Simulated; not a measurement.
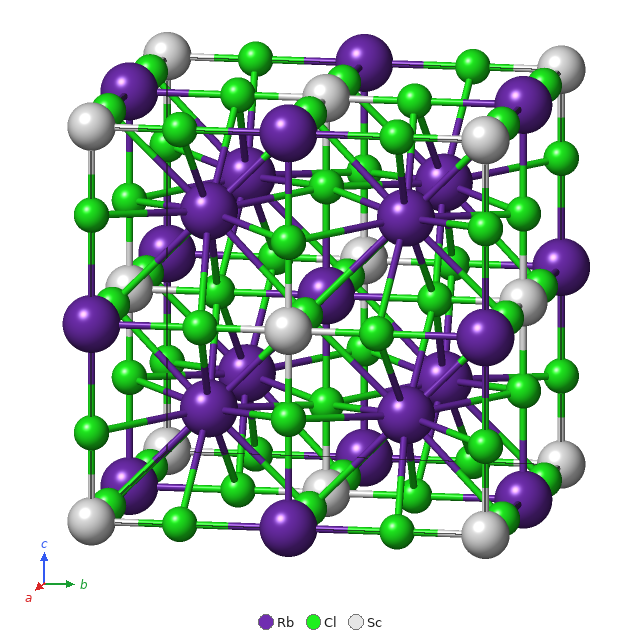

The figure gives a ball-and-stick picture of the atoms, viewed slightly off an axis. Thin lines show the conventional unit cell, with boundary atoms drawn in all their periodic places. Cell: a = 10.98 Å, b = 10.98 Å, c = 10.98 Å, α = 90.00°, β = 90.00°, γ = 90.00°.

Provenance: a measured structure from the Crystallography Open Database, scaled to 104.7 % of the listed volume. Relaxation method: DFT, PAW plane waves, PBEsol.

Q: Describe the crystal.

A: The compound is Rb3ScCl6. Its lattice is face-centred cubic, its space group Fm-3m (No. 225). In the cell are 12 Rb, 4 Sc, 24 Cl, which makes 4 formula units. About every Cl there are five Rb and one Sc in a distorted octahedral arrangement (about 3.0 to 3.9 Å to Rb, 2.5 Å to Sc). Around each Sc lie six Cl in an octahedral arrangement at about 2.5 Å. Rb takes two kinds of site: 8c with twelve Cl at about 3.9 Å; 4b with six Cl in an octahedral arrangement at about 3.0 Å. With all bonds counted the structure is a three-dimensional framework. Leaving out the bonds to Rb, what remains is separate ScCl6 groups.

The numbers come from an electronic-structure code, DFT, PAW plane waves, PBEsol, using a cutoff energy of 420 eV, k-points about 0.25 Å⁻¹ apart, Fermi-Dirac smearing of 0.1 eV, no spin polarisation.

Q: Is it conducting or gapped at this level?

A: An insulator at this level, with a gap of 4.12 eV on the k-mesh.

Q: State the Bader charges by element.

A: Rb +0.82 to +0.91 e; Sc +1.92 e; Cl -0.76 e.

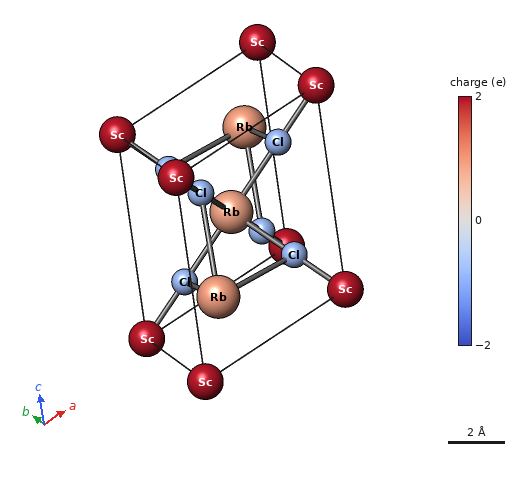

The atoms coloured by those charges. The run's cell of 10 atoms is drawn, so axes and origin can differ from the first picture.

Q: Does the calculation find this structure at rest?

A: Yes. All forces vanish to within 0.01 eV/Å. The pressure is 0.0 GPa, close to zero.

Timing: the run behind this (10 atoms in its input) took 76 s of wall time on 2 threads of Intel Xeon Platinum 8488C (Sapphire Rapids), with a peak memory of 0.71 GiB. The command was `dft run input.yaml --threads 2 --pin off --max-ram 2560MiB --backend cpu --events-out ev --progress --plain --runs-dir out`. The host was shared with other jobs. The program was a development build.
